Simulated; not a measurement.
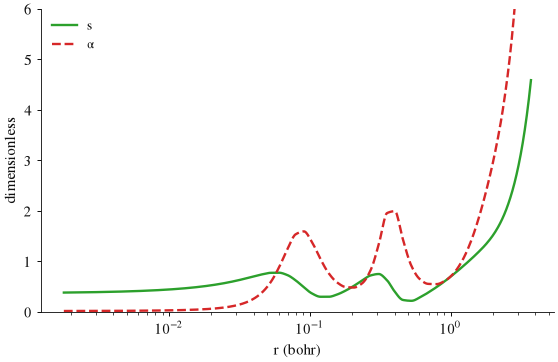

The Ni⁺ ion; electrons: [Ar] 3d9 (high spin). Theory: non-relativistic Kohn-Sham, MS2 meta-GGA, spin-polarised, spherical densities, point nucleus (computed with the in-house radial solver).

The plot shows the reduced density gradient s and the kinetic indicator α = (τ − τW)/τunif, the ingredients of GGAs and meta-GGAs.

Question: Read the plot.

Answer: s starts near 0.38 at the inner end, has maxima between the shells at r = 0.060 bohr (0.77) and 0.31 bohr (0.75), and grows in the tail, to 4.6 at 3.7 bohr. α peaks at r = 0.090 bohr (1.6) and 0.40 bohr (2.0), where shells overlap, and is small where one s orbital dominates. In the tail α rises again, to 12.8 at the end, as it does where the highest occupied level has l > 0.

Timing: the run behind this took 0.21 s of wall time on one thread of Arm Neoverse N1. The host was shared, so the time is rough.
